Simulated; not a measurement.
Single-point calculation of C$_{2}$H$_{2}$Se

- system: C$_{2}$H$_{2}$Se
- method: RKS PBE-D4/def2-TZVPP

The geometry comes from this level: PBE0-D4/def2-TZVP.

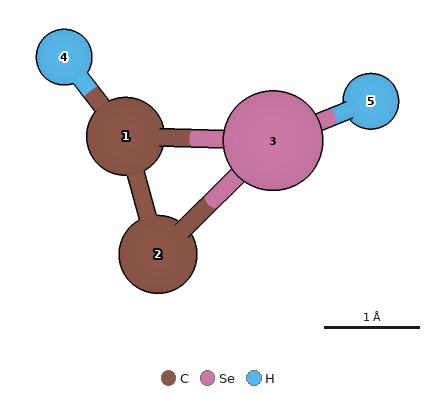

Figure 1. The input geometry (ball-and-stick view, seen at a tilt; atoms are numbered from 1 in the order of the input). Bond lengths as drawn: C–C 1.29 Å, C–H 1.08 Å, C–Se 1.94 to 2.13 Å and H–Se 1.48 Å.

The input:
```yaml
crystal:
  periodic: [false, false, false]
  atoms:
    - {symbol: C, position_ang: [-0.404451, -0.507152, -0.293560]}
    - {symbol: C, position_ang: [0.683179, -1.084735, 0.106483]}
    - {symbol: Se, position_ang: [0.209095, 0.788638, 1.011474]}
    - {symbol: H, position_ang: [-1.297124, -0.473482, -0.892712]}
    - {symbol: H, position_ang: [0.975702, 1.676374, 0.108289]}
basis:
  gaussian: {orbitals: def2-TZVPP}
hamiltonian: {xc: pbe, dispersion: d4}
```

Run as:
```bash
dft run in.yaml --threads 2 --pin off --events-out ev --progress --plain --max-ram 4352MiB
```

Output:
```
Functional definition: PBE
  name "PBE"
  cite "Perdew, Burke & Ernzerhof, Phys. Rev. Lett. 77, 3865 (1996) doi:10.1103/PhysRevLett.77.3865"
  parent pbe
  parameter kappa = 0.804
  parameter beta = 0.06672455060314922
  exchange = pbe_x(kappa = kappa, mu = beta*pi^2/3)
  correlation = pbe_c(beta = beta)
865 factors; their error is unknown
mean field evaluation 1: about -67427.0438 eV, gradient 7.3e1 eV
mean field evaluation 2: about -67289.4416 eV, gradient 1.8e2 eV
mean field evaluation 4: about -67436.7124 eV, gradient 3.8e1 eV
mean field evaluation 8: about -67440.7135 eV, gradient 1.5e-1 eV
mean field evaluation 16: about -67440.6758 eV, gradient 2.6e-4 eV
mean field -67440.67576630 eV, -2478.3991214797 hartree, gradient 4.1e-5 eV, S^2 0.000000; 0 other end points of the search recorded, 0 dependent functions left out
reference -67440.67579850 eV, -2478.3991226629 hartree; 24, 24 occupied and 114, 114 virtual orbitals, 865 factors
Total energy: -67440.77070784 eV, -2478.4026105169 hartree
```

Summary:

```csv
quantity,value
outcome,converged
total energy,−67440.7707 eV
mean-field energy,−67440.6758 eV
dispersion energy,−0.0949 eV
SCF solution under orbital rotations,stable
hardware,"2 threads of Intel Xeon @ 2.50GHz, 180 GiB of memory available, shared host"
wall time,2.6 s (CPU time 4.6 s)
peak memory,0.15 GiB
```
